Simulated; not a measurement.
# Energy of ZrO2 along a shift of atoms along one path

System: ZrO2 (12 atoms in the cell).
Method: DFT LDA, scalar-relativistic, plane waves, PAW, PAW set soft_1, no spin polarisation.

The 8 runs differ only in the geometry, by a shift of atoms along one path in a fixed cell. The shift s is measured from run 5: O9 moves along the Cartesian direction (0.00, 0.00, −1.00), and O10, O11 and O12 with it in fixed proportion. The structure derives from a Materials Project entry.

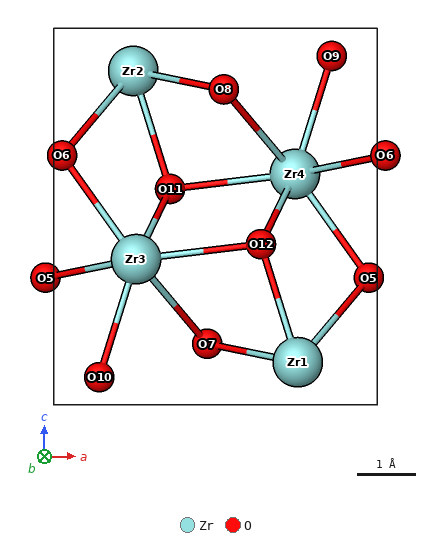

Figure 1. The structure of run 5 (ball-and-stick view of the cell of the calculation, along the b axis; atoms are numbered from 1 in the order of the input).

## Input of run 5
```yaml
crystal:
  lattice:
    - [5.5906212162, 0.0, 0.0]
    - [0.0, 3.3264831734, 0.0]
    - [0.0, 0.0, 6.5081088886]
  atoms:
    - { symbol: Zr, position: [0.7543755766, 0.25, 0.1131268323] }
    - { symbol: Zr, position: [0.2456244234, 0.75, 0.8868731677] }
    - { symbol: Zr, position: [0.2543755766, 0.25, 0.3868731677] }
    - { symbol: Zr, position: [0.7456244234, 0.75, 0.6131268323] }
    - { symbol: O, position: [0.9743363865, 0.75, 0.3377933686] }
    - { symbol: O, position: [0.0256636135, 0.25, 0.6622066314] }
    - { symbol: O, position: [0.4743363865, 0.75, 0.1622066314] }
    - { symbol: O, position: [0.5256636135, 0.25, 0.8377933686] }
    - { symbol: O, position: [0.859469911, 0.75, 0.9266332374] }
    - { symbol: O, position: [0.140530089, 0.25, 0.0733667626] }
    - { symbol: O, position: [0.359469911, 0.75, 0.5733667626] }
    - { symbol: O, position: [0.640530089, 0.25, 0.4266332374] }
basis:
  ecutwfc: 520.0
kpoints:
  mp_grid: { grid: [4, 8, 4] }
hamiltonian:
  xc: lda
  pseudopotentials: { kind: paw, paw: { folder: soft_1 } }
scf:
  occupations: { method: gaussian, width: 0.05 }
output:
  forces: true
  stress: true
  eigenvalues: true
```

Command:
```bash
dft run input.yaml --threads 4 --pin off --max-ram 8192MiB --backend cpu --events-out ev --progress --plain --runs-dir out
```

Run 3 differs from it as follows:
```diff
-    - { symbol: O, position: [0.859469911, 0.75, 0.9266332374] }
-    - { symbol: O, position: [0.140530089, 0.25, 0.0733667626] }
-    - { symbol: O, position: [0.359469911, 0.75, 0.5733667626] }
-    - { symbol: O, position: [0.640530089, 0.25, 0.4266332374] }
+    - { symbol: O, position: [0.859469911, 0.75, 0.9463265368] }
+    - { symbol: O, position: [0.140530089, 0.25, 0.0536734632] }
+    - { symbol: O, position: [0.359469911, 0.75, 0.5536734632] }
+    - { symbol: O, position: [0.640530089, 0.25, 0.4463265368] }
```

## Results, with one run withheld

```tsv
run	shift s of O9 (Å)	free energy per atom, from the lowest run given (meV)	pressure (GPa)	gap on the mesh (eV)	force along the path (eV/Å)
1	−0.2563	145.84	−3.50	3.03	12.915
2	−0.1922	84.34	−6.53	3.08	10.070
3	−0.1282	?	?	?	?
4	−0.0641	9.95	−10.26	2.87	3.680
5	0.0000	0.00	−10.80	2.73	−0.021
6	0.0640	10.90	−10.33	2.57	−4.143
7	0.1282	45.16	−8.76	2.35	−8.767
8	0.2563	195.40	−1.91	1.99	−19.805
```

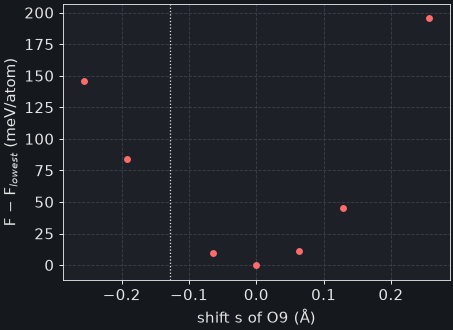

Figure 2. Free energy per atom of the runs given; the dotted line marks run 3.

Fit the runs given and predict run 3.

A cubic polynomial in the coordinate, fitted to the 7 runs given, misses them by at most 0.63 meV per atom. With x = s + 0.0092, it reads F = −0.18665 − 45.224 x + 2559.9 x² + 1443.6 x³ (meV per atom). At run 3 it gives 39.01 meV per atom, and the run itself gives 38.64. The slope of the fit gives a force −dF/ds of 7.118 eV/Å along the path (summed over the atoms that move), and the printed forces give 7.017 eV/Å. The fit has its minimum at s = −0.0004 Å. The gap on the mesh lies between 1.99 eV (run 8) and 3.08 eV (run 2); run 3 has 2.99 eV. These are gaps of this functional on this mesh, which can miss the band edges; they aren't the measured gap.

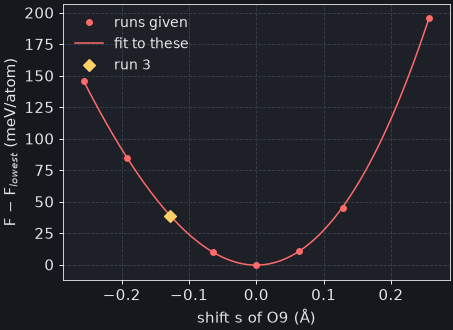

Figure 3. The fit and the withheld run.

## Output, shortened to warnings, some set-up lines, iterations and results (run 3)
```
Warning: [file] the record states the generating functional pbe (its physics header spells it `PBE`), which answers neither for hamiltonian.xc's functional nor for the lda family's — results may be inconsistent (PPs are generated against a specific XC)
Warning: [file] the record states the generating functional pbe (its physics header spells it `PBE`), which answers neither for hamiltonian.xc's functional nor for the lda family's — results may be inconsistent (PPs are generated against a specific XC)
Basis set: ecut = 520 eV, 3245 PW (Γ)
Symmetry: 8 space group operations
k-points: 45 of 128
Initial density: superposition of atomic densities (chi_scale 0.1, normalization cell, long waves kept (reshape's long-wave potential 0.00 eV rms))
[...]
SCF iter   1: F=—  HF=-20773.778879 eV  |F-HF|=—  |Δ(HF+E_count)|=         —  Δρ=5.58e-2  dr2=2.51e0  ethr=3.10e-3  ⟨swp⟩=5.6  Hψ=10267  notcnv=0
SCF iter   2: F=—  HF=-20773.640045 eV  |F-HF|=—  |Δ(HF+E_count)|=   1.39e-1  Δρ=2.99e-2  dr2=6.32e-1  ethr=2.61e-3  ⟨swp⟩=2.9  Hψ=4729  notcnv=0  defer=244
SCF iter   3: F=—  HF=-20773.637757 eV  |F-HF|=—  |Δ(HF+E_count)|=   2.29e-3  Δρ=1.46e-2  dr2=1.92e-1  ethr=6.58e-4  ⟨swp⟩=2.1  Hψ=4045  notcnv=0  defer=244
SCF iter   4: F=—  HF=-20773.609759 eV  |F-HF|=—  |Δ(HF+E_count)|=   2.80e-2  Δρ=2.20e-3  dr2=4.08e-3  ethr=2.00e-4  ⟨swp⟩=2.1  Hψ=4036  notcnv=0  defer=244
SCF iter   5: F=—  HF=-20773.610502 eV  |F-HF|=—  |Δ(HF+E_count)|=   7.43e-4  Δρ=1.40e-3  dr2=1.82e-3  ethr=4.25e-6  ⟨swp⟩=2.0  Hψ=4178  notcnv=0  defer=108
SCF iter   6: F=—  HF=-20773.610193 eV  |F-HF|=—  |Δ(HF+E_count)|=   3.09e-4  Δρ=2.29e-4  dr2=3.41e-5  ethr=1.89e-6  ⟨swp⟩=2.0  Hψ=3882  notcnv=0  defer=64
SCF iter   7: F=—  HF=-20773.610196 eV  |F-HF|=—  |Δ(HF+E_count)|=   2.54e-6  Δρ=3.88e-5  dr2=1.46e-6  ethr=3.55e-8  ⟨swp⟩=2.0  Hψ=3600  notcnv=0  defer=64
SCF iter   8: F=-20773.610196 eV  HF=-20773.610196 eV  |F-HF|=1.17e-9  |Δ(HF+E_count)|=   7.62e-9  Δρ=4.64e-6  dr2=1.61e-8  ethr=1.04e-10  ⟨swp⟩=8.1  Hψ=12541  notcnv=0
SCF 1 converged in 8 iterations: F = -20773.610196 eV  dr2 = 1.61e-8
SCF converged after 8 iterations
Free energy (F): -20773.610196 eV
Harris-Foulkes:  -20773.610196 eV  (|F-HF|=1.17e-9)
Internal energy: -20773.610196 eV  (E = F + TS)
E sigma→0 (E₀):  -20773.610196 eV
Fermi energy:    14.726202 eV
--- Per-component energies (eV) ---
  E_band       = -134.580429
  E_kinetic    = 2613.513044
  E_local      = -3836.244943  (includes V_loc(G=0)·N_el)
  E_nonlocal   = 739.346483
  E_hartree    = 1277.348741
  E_xc         = -1186.136267
  E_vxc        = -1465.320823  (∫ρ·V_xc dr)
  E_paw        = -12646.225868  (= ΣΔE_a)
  E_vpaw       = -740.571799  (= ΣTr[D̂ρ^β])
  E_aug_tail   = 0.001643  (compensation charges beyond the density's cutoff)
  E_ewald      = -7737.470001
  E_core_change = 2.256972  (= ΣΔE_core)
  E_smearing   = -0.000000  (= −TS)
  E_closure    = 0.000000  (closes the sum)
  Σ components = -20773.610196   (vs F -20773.610196, Δ=0.00e0)
--- Forces (eV/Å), atoms counted from 1 ---
  atom   1  Zr    -0.08328415     0.00000000     0.53961987
  atom   2  Zr     0.08328415     0.00000000    -0.53961987
  atom   3  Zr    -0.08328415     0.00000000    -0.53961987
  atom   4  Zr     0.08328415     0.00000000     0.53961987
  atom   5  O     -0.19587042     0.00000000     0.05355476
  atom   6  O      0.19587042     0.00000000    -0.05355476
  atom   7  O     -0.19587042     0.00000000    -0.05355476
  atom   8  O      0.19587042     0.00000000     0.05355476
  atom   9  O     -0.16497908     0.00000000    -1.75427894
  atom  10  O      0.16497908    -0.00000000     1.75427894
  atom  11  O     -0.16497908     0.00000000     1.75427894
  atom  12  O      0.16497908     0.00000000    -1.75427894
  max |Σ_I F_I| component: 2.22e-16 eV/Å
--- Stress (GPa, compression-positive) ---
       -7.852048       0.000000       0.000000
        0.000000      -7.765883       0.000000
        0.000000       0.000000     -10.807969
  P = ⅓ Tr σ = -8.8086 GPa (-88.086 kbar)
```

The program warns: the PAW datasets were made with another functional.

Timing: 8 timed runs behind this (LDA single point; inputs of 12 atoms) took 7.7 to 8.9 s of wall time each (median 8 s), on 4 threads of Arm Neoverse V2. The hosts were shared with other jobs. The program was a development build.
